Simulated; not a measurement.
# Ab initio melt-quench of GaGeTe5 (119 atoms)

What local order forms when GaGeTe5 (119 atoms) is quenched by DFT dynamics?

Method: Kohn-Sham DFT, PBE+D3(BJ), PAW (set soft_2, large core), plane waves.

Measured values to set the calculation against. The Ge-Te bond length in melt-quenched Ge14.3Ga14.3Te71.4 glass was obtained from a joint fit to diffraction and EXAFS data (“Short range order and topology of GexGaxTe100-2x glasses”, 2020, arxiv:2003.00772): nearest Ge–Te distance 2.6 Å; nearest Ga–Te distance 2.625 Å; nearest Te–Te distance 2.77 Å (by ND+XRD+EXAFS with RMC).

## (1) The structure

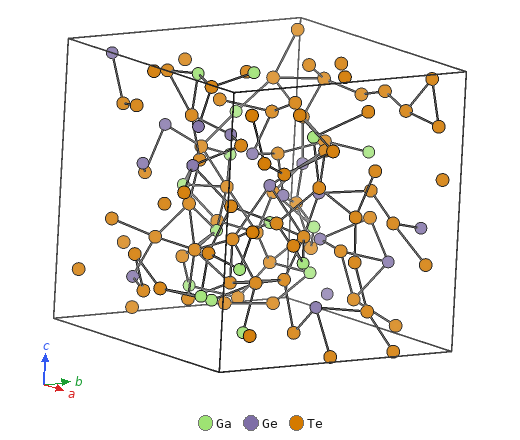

Start, viewed slightly off an axis; gallium green, germanium purple, tellurium orange. Bonds to atoms that aren't drawn are left out. Some periodic images of atoms are drawn too.

The cell holds 119 atoms: 17 Ga, 17 Ge and 85 Te. Cell: a = 15.833 Å, b = 15.833 Å, c = 15.833 Å, α = 90.0°, β = 90.0°, γ = 90.0°. 119 atoms (17 Ga, 17 Ge, 85 Te) packed at random in a cube at 5.55 g/cm³ and pushed apart as soft spheres; a start for melting by ab initio MD, not an equilibrated structure.

What the set-up can't give: The electron count is odd and the run has no spin polarisation, so levels at the top are partly filled by construction. The Brillouin zone is sampled at Γ only, in a cell whose shortest periodic width is 16 Å. Spin–orbit coupling is left out, which matters for the levels of the heavy elements.

## (2) Single point at the start

A single point comes first, to see the forces before anything moves.

input.yaml

```yaml
crystal:
  lattice:
    - [15.8331, 0.0, 0.0]
    - [0.0, 15.8331, 0.0]
    - [0.0, 0.0, 15.8331]
  atoms:
    - { symbol: Ga, position: [0.63743, 0.346, 0.97536] }
    - { symbol: Ga, position: [0.7647, 0.26478, 0.07683] }
    - { symbol: Ga, position: [0.03157, 0.50729, 0.4462] }
    - { symbol: Ga, position: [0.43973, 0.24877, 0.94138] }
    [... 109 atom lines left out ...]
    - { symbol: Te, position: [0.42559, 0.46831, 0.92806] }
    - { symbol: Te, position: [0.6797, 0.54593, 0.03854] }
    - { symbol: Te, position: [0.09452, 0.95395, 0.35885] }
    - { symbol: Te, position: [0.13155, 0.79847, 0.82642] }
    - { symbol: Te, position: [0.30101, 0.33999, 0.44306] }
    - { symbol: Te, position: [0.53762, 0.36363, 0.35922] }
kpoints:
  mp_grid: { grid: [1, 1, 1] }
hamiltonian:
  xc: pbe
  pseudopotentials: { kind: paw, core: large }
  dispersion: d3bj
scf:
  occupations: { method: fermi_dirac, width: 0.121 }
output:
  forces: true
```

The run is started by

```sh
$ dft run input.yaml --threads 32 --pin off --max-ram 143360MiB --backend cuda --events-out ev --progress --plain --runs-dir out
```

The job ended after 2.3 s (1 × NVIDIA GB200 with 32 threads of Arm Neoverse V2, shared host; peak memory 2 GiB).

That memory is the host's; the program planned up to 9 GiB on the GPU. Forces of this run were stored rounded, and per-atom blocks of the log weren't kept.

The program notes that potentials were chosen by core size and the dispersion model switches parameters near this geometry.

Read from the output:

```
free energy            : -557648.4882 eV
free energy per atom   : -4686.1218 eV/atom
SCF cycles             : 10
r.m.s. force component : 0.8435 eV/Å
longest force          : 3.88 eV/Å
Fermi energy           : 5.545 eV
```

The r.m.s. force component of 0.84 eV/Å sets the starting point.

Length of the force by element:

```
element  coordination  atoms  mean length of the force (eV/Å)  spread  least  most
     Ga           all     17                            0.987   0.590  0.155  1.92
     Ge           all     17                            0.945   0.590  0.251  2.70
     Te           all     85                             1.36   0.791  0.194  3.88
```

## (3) Melting at 1400 K

The random start is held at a high temperature, to make it forget its packing.

input.yaml, as its differences from that of step 2:

```diff
@@ -17 +17,8 @@
   forces: true
+md:
+  timestep: 3
+  n_steps: 350
+  ensemble: nvt_langevin
+  temperature: 1400
+  initial_velocities: maxwell_boltzmann
+  seed: 5576
```

Elapsed: 4.5 min, on 1 × NVIDIA GB200 with 32 threads; peak memory 2 GiB.

That memory is the host's.

The program notes that it switched symmetry off.

The trajectory, sampled:

```
time (fs)  T (K)  potential (meV/atom)
      0.0   1388                   0.0
     72.0   1651                 -95.4
    144.0   1574                 -91.0
    210.0   1452                -127.2
    276.0   1415                -127.8
    348.0   1480                -132.5
    420.0   1389                -145.6
    492.0   1262                -154.0
    564.0   1335                -173.3
    630.0   1411                -171.3
    696.0   1381                -157.7
    768.0   1444                -165.7
    840.0   1385                -159.5
    912.0   1441                -157.1
    984.0   1407                -173.7
   1050.0   1392                -167.7
```

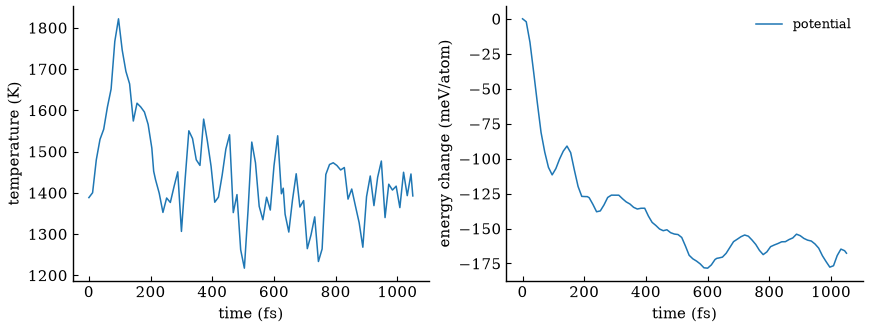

Temperature and energies against time.

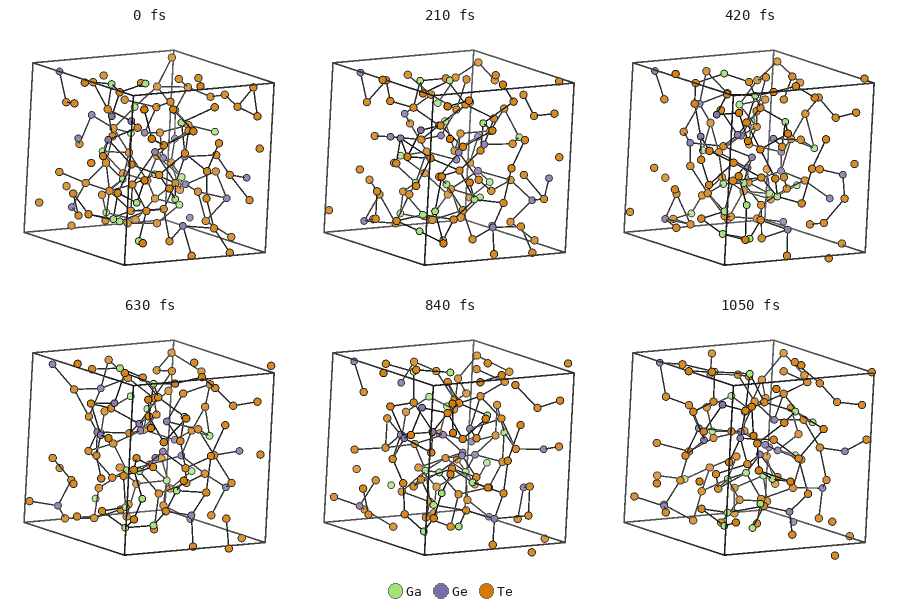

6 frames of the run. Bonds to atoms that aren't drawn are left out.

Mean square displacement from the first frame to the last: Ga 3.4 Å², Ge 3.4 Å², Te 2.6 Å².

Table of mean square displacement by time lag:

```
time lag (fs)  Ga (Å²)  Ge (Å²)  Te (Å²)
            3   4.6e-4   4.1e-4   2.5e-4
           24   0.0275   0.0244   0.0149
           66    0.169    0.149   0.0939
           90    0.273    0.241    0.156
          132    0.459    0.403    0.273
          153    0.549    0.480    0.333
          177    0.648    0.562    0.400
          219    0.813    0.698    0.519
          240    0.891    0.762    0.578
          285     1.05    0.884    0.704
          306     1.11    0.937    0.763
          351     1.24     1.06    0.886
          372     1.30     1.11    0.941
          393     1.35     1.17    0.994
          438     1.47     1.30     1.10
          459     1.52     1.37     1.15
          501     1.60     1.50     1.25
          525     1.65     1.57     1.30
```

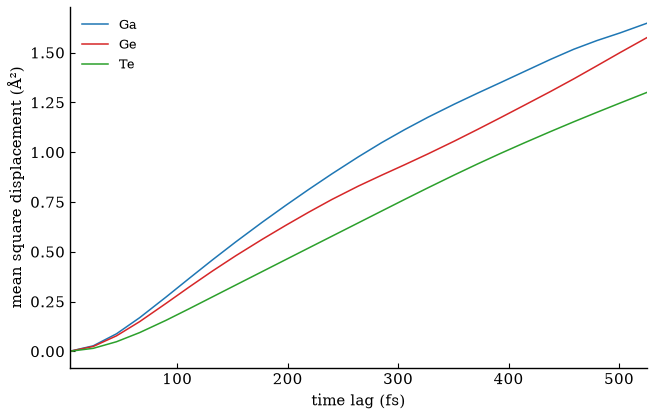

Mean square displacement, plotted against time lag.

The vibrational density of states has structure finer than the step of the table below, so its rows give means over 100 cm⁻¹, whole bins alone (the curve runs from 0 to 1484 cm⁻¹). Peaks (cm⁻¹: height): Ga 98.9: 0.644; Ge 98.9: 0.547; Te 39.6: 4.21.

From 281 steps of 3.0 fs, resolution about 40 cm-1. The vibrational density of states by wavenumber; means over each step; values in 1e-3 per cm⁻¹:

```
wavenumber (cm⁻¹)       Ga       Ge      Te
              100    0.596    0.516    3.09
              200    0.305    0.313    1.10
              300    0.111   0.0767   0.324
              400   0.0411   0.0357   0.188
              500   0.0217   0.0177   0.106
              600   0.0155   0.0141  0.0675
              700   0.0107   0.0110  0.0509
              800  0.00761  0.00920  0.0390
              900  0.00568  0.00607  0.0296
             1000  0.00464  0.00562  0.0246
             1100  0.00479  0.00398  0.0209
             1200  0.00383  0.00364  0.0176
             1300  0.00365  0.00286  0.0158
             1400  0.00233  0.00268  0.0127
```

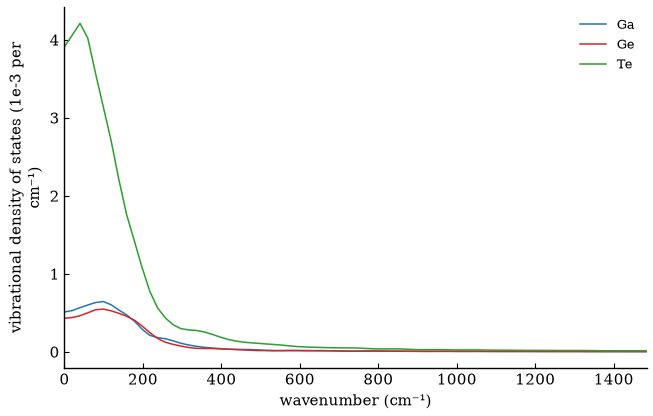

Vibrational density of states against wavenumber.

Over the second half of 1050 fs the temperature averages 1389 K with swings of 68 K r.m.s. From first frame to last Ge has the largest mean square displacement, 3.4 Å² at the end; the farthest move is 3.75 Å. By the end of the lags followed (0.53 ps), the least mobile element has a mean square displacement of 1.3 Å², too little over such short lags to show that the memory of the start is lost. The vibrational density of states (Ga) has its highest peak at 98.9 cm⁻¹. The Langevin noise broadens this spectrum and gives it a smooth tail at high frequency. The run spans 1.05 ps, too short for its means to be equilibrium values.

## (4) Liquid at 1050 K

The hot cell is sampled with a Nosé–Hoover thermostat, which disturbs diffusion little, and with stress on.

input.yaml

```yaml
crystal:
  lattice:
    - [15.8331, 0.0, 0.0]
    - [0.0, 15.8331, 0.0]
    - [0.0, 0.0, 15.8331]
  atoms:
    - { symbol: Ga, position: [0.67867, 0.34693, 0.98213] }
    - { symbol: Ga, position: [0.79772, 0.33774, 0.09583] }
    - { symbol: Ga, position: [0.03756, 0.56708, 0.50289] }
    - { symbol: Ga, position: [0.43497, 0.27291, 0.95251] }
    [... 109 atom lines left out ...]
    - { symbol: Te, position: [0.4546, 0.50487, 0.91076] }
    - { symbol: Te, position: [0.60204, 0.50981, 0.07189] }
    - { symbol: Te, position: [0.01591, 0.98127, 0.32017] }
    - { symbol: Te, position: [0.19396, 0.78888, 0.81983] }
    - { symbol: Te, position: [0.23908, 0.26291, 0.44542] }
    - { symbol: Te, position: [0.55597, 0.23338, 0.37504] }
kpoints:
  mp_grid: { grid: [1, 1, 1] }
hamiltonian:
  xc: pbe
  pseudopotentials: { kind: paw, core: large }
  dispersion: d3bj
scf:
  occupations: { method: fermi_dirac, width: 0.09 }
output:
  forces: true
  stress: true
md:
  timestep: 3
  n_steps: 390
  ensemble: nvt_nose_hoover
  temperature: 1050
  initial_velocities: maxwell_boltzmann
  seed: 4068
```

The job ended after 4.6 min (1 × NVIDIA GB200 with 32 threads; peak memory 2.1 GiB; 21 min of CPU time).

That memory is the host's.

The program notes that the SCF threshold is loose for the stress.

The trajectory, sampled:

```
time (fs)  T (K)  potential (meV/atom)  conserved (meV/atom)
      0.0   1050                   0.0                  0.00
     84.0   1130                 -17.2                 -0.02
    156.0   1063                 -29.8                 -0.03
    234.0   1135                 -50.4                 -0.05
    312.0    965                 -38.1                 -0.04
    384.0   1116                 -58.2                 -0.06
    468.0    964                 -46.2                 -0.03
    552.0   1009                 -59.8                 -0.05
    624.0    891                 -48.5                 -0.06
    702.0   1115                 -59.0                 -0.06
    780.0   1135                 -48.0                 -0.04
    852.0   1142                 -49.7                 -0.04
    936.0   1109                 -61.4                 -0.06
   1020.0    963                 -56.0                 -0.06
   1092.0    971                 -53.2                 -0.06
   1170.0   1023                 -47.8                 -0.04
```

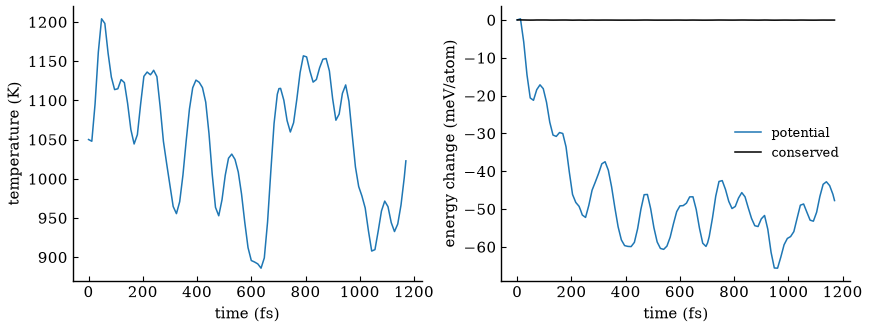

Temperature and energies against time.

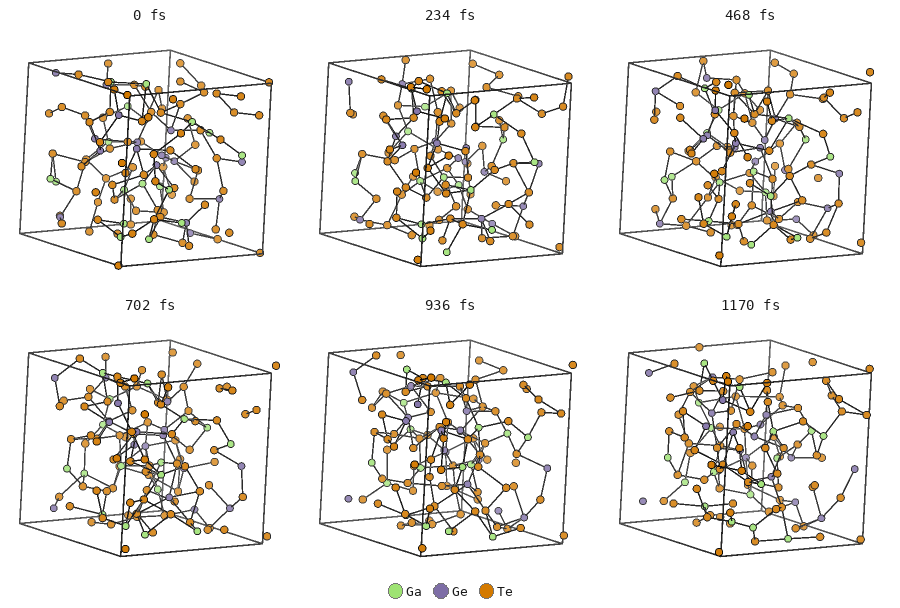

6 frames of the run. Bonds to atoms that aren't drawn are left out.

Mean square displacement from the first frame to the last: Ga 6.0 Å², Ge 4.2 Å², Te 4.0 Å².

The mean square displacement by time lag:

```
time lag (fs)  Ga (Å²)  Ge (Å²)  Te (Å²)
            3   3.0e-4   3.3e-4   1.9e-4
           27   0.0238   0.0262   0.0148
           75    0.152    0.173    0.106
           99    0.233    0.269    0.173
          147    0.394    0.456    0.332
          171    0.478    0.542    0.418
          195    0.571    0.625    0.506
          243    0.788    0.797    0.688
          267    0.908    0.892    0.781
          318     1.17     1.11    0.985
          342     1.29     1.21     1.08
          390     1.53     1.41     1.29
          414     1.66     1.49     1.39
          438     1.79     1.58     1.49
          486     2.07     1.75     1.68
          510     2.22     1.84     1.78
          558     2.53     2.02     1.96
          585     2.71     2.12     2.07
```

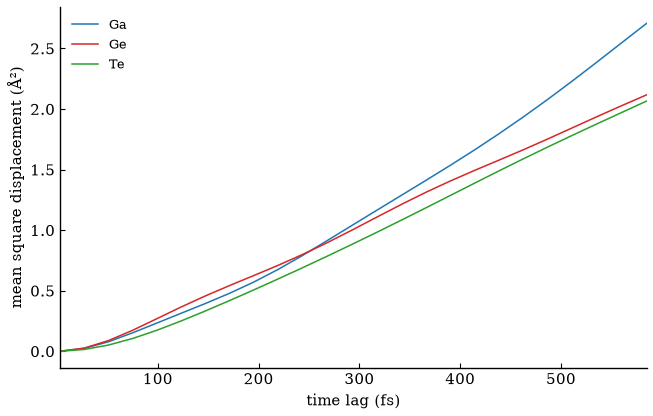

Mean square displacement against time lag.

The vibrational density of states has structure finer than the step of the table below, so its rows give means over 100 cm⁻¹, whole bins alone (the curve runs from 0 to 1492 cm⁻¹). Peaks (cm⁻¹: height): Ga 142.1: 0.57; Ge 106.6: 0.977.

From 313 steps of 3.0 fs, resolution about 36 cm-1. Table of vibrational density of states by wavenumber; means over each step; values in 1e-3 per cm⁻¹:

```
wavenumber (cm⁻¹)       Ga       Ge       Te
              100    0.466    0.891     3.15
              200    0.283    0.207    0.449
              300   0.0215   0.0157   0.0363
              400  0.00295  0.00214  0.00461
              500   3.1e-4   3.4e-4   6.2e-4
              600   4.0e-5   5.8e-5   9.0e-5
```

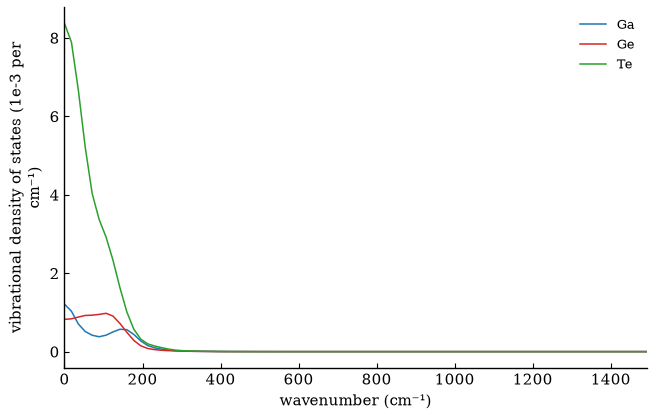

Vibrational density of states against wavenumber.

Over the second half of 1170 fs the temperature averages 1029 K with swings of 90 K r.m.s. The conserved energy stays within 0.07 meV/atom. From first frame to last Ga has the largest mean square displacement, 6.0 Å² at the end; the farthest move is 4.22 Å. By the end of the lags followed (0.58 ps), the least mobile element has a mean square displacement of 2.1 Å², too little over such short lags to show that the memory of the start is lost. The slope of the later half of the mean square displacement gives diffusion coefficients of about 9.5e-5 cm²/s (Ga); over so short a run these are rough. The vibrational density of states (Ga) has a distinct peak at 142 cm⁻¹. The curve stands higher still at 0 cm⁻¹, with no distinct peak there. The run spans 1.17 ps, too short for its means to be equilibrium values.

## (5) Distances and neighbours late in the run

The g(r) is a mean over the second half.

Density 5.55 g/cm³, 33.35 Å³ an atom.

Mean of 14 frames. Pair distribution functions g(r), in bins of 0.2 Å:

```
r (Å)  total  Te-Te  Te-Ga  Te-Ge  Ga-Ga  Ga-Ge  Ge-Ge
 2.40   0.10   0.00   0.22   0.12   1.31   0.07   0.13
 2.60   0.98   0.18   2.52   1.36   2.09   0.46   2.04
 2.80   1.73   0.94   3.09   2.66   0.82   0.53   1.90
 3.00   1.52   1.19   1.81   2.45   0.44   0.69   0.77
 3.20   1.20   1.22   0.87   1.66   0.23   0.73   0.92
 3.40   1.06   1.14   0.91   1.11   0.34   0.74   1.55
 3.60   1.02   1.19   0.78   0.86   0.67   0.85   1.32
 3.80   1.11   1.29   0.83   1.04   0.97   0.81   0.87
 4.00   1.11   1.36   0.78   0.84   1.36   0.61   1.61
 4.20   1.12   1.27   1.04   0.88   1.38   1.02   0.67
 4.40   1.08   1.19   0.99   0.87   1.33   1.09   0.89
 4.60   1.03   1.11   0.91   0.89   1.29   1.23   1.11
 4.80   1.02   1.04   0.88   1.02   1.71   1.22   0.72
 5.00   0.91   0.91   0.84   0.91   1.53   0.97   1.07
 5.20   0.79   0.77   0.85   0.68   1.35   0.94   0.81
 5.40   0.79   0.74   0.83   0.71   1.58   0.87   1.44
 5.60   0.90   0.82   0.97   0.98   1.25   0.95   1.03
 5.80   0.94   0.90   0.98   1.00   0.96   1.12   0.79
 6.00   1.08   1.06   1.14   1.10   0.94   1.19   0.91
 6.20   1.10   1.16   1.05   1.06   0.75   1.23   0.90
 6.40   1.06   1.04   1.10   1.09   0.57   1.37   0.65
 6.60   1.07   1.08   1.04   1.16   0.51   1.10   0.84
 6.80   1.00   0.99   1.03   1.02   0.59   1.03   0.95
 7.00   1.00   0.98   0.95   1.09   0.72   1.25   0.69
 7.20   1.02   0.97   1.03   1.10   0.73   1.07   1.18
 7.40   1.01   1.01   1.02   1.03   0.71   0.99   0.88
 7.60   1.02   1.03   1.09   0.98   0.72   1.05   0.88
 7.80   0.99   1.02   1.06   0.94   0.62   0.86   0.90
```

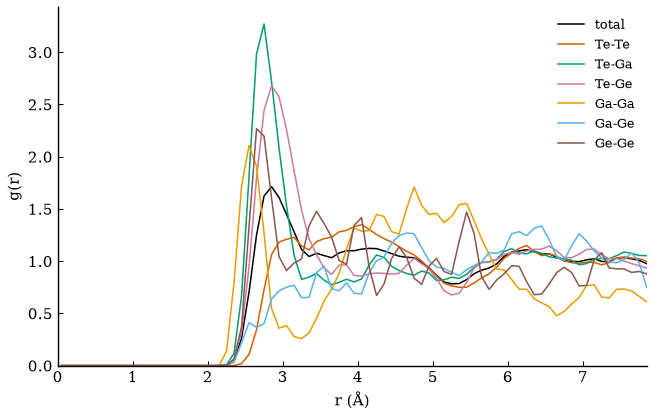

Pair distribution functions, lightly smoothed.

(Part 1 of 3 ends here.)

[Logs are printed without paths, hosts, clocks, repeated set-up lines and the standing remarks that a program may print on its own settings, such as how far it seeks lower states.]

[Hosts, paths, dates, database ids (printed as entryN), source tags and the programs' standing remarks are cut or masked in the printed files.]
